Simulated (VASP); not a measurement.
# AlN and GaN side by side

AlN and GaN in one structure type (P6₃mc), both computed with LDA in VASP. They differ in one element alone, Al and Ga, which stand in one column of the periodic table. Each panel has its zero at its own valence-band top.

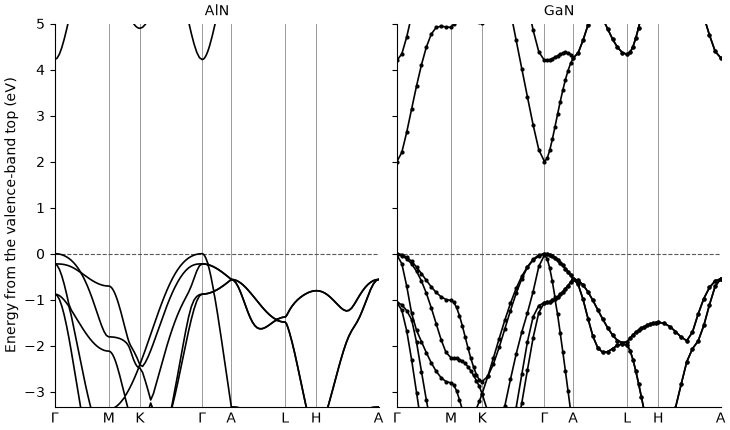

| compound | a (Å) | gap on the path (eV) | kind | valence top | conduction bottom |
| --- | --- | --- | --- | --- | --- |
| AlN | 3.11 | 4.22 | direct | Γ | Γ |
| GaN | 3.18 | 2.00 | direct | Γ | Γ |

From AlN to GaN the gap falls, from 4.22 to 2.00 eV. Both gaps are direct on this path.

Run times and hardware (VASP, SCF and bands, LDA, 4 atoms), on shared hosts:

| formula | k-mesh | cutoff | hardware | wall time |
| --- | --- | --- | --- | --- |
| AlN | 14×14×8 | 520 eV | 4 MPI ranks of AMD EPYC 7R43 (Zen 3) | 57 s |
| GaN | 6×6×4 | 450 eV | 8 MPI ranks of AMD EPYC 7R43 (Zen 3) | 15 s |
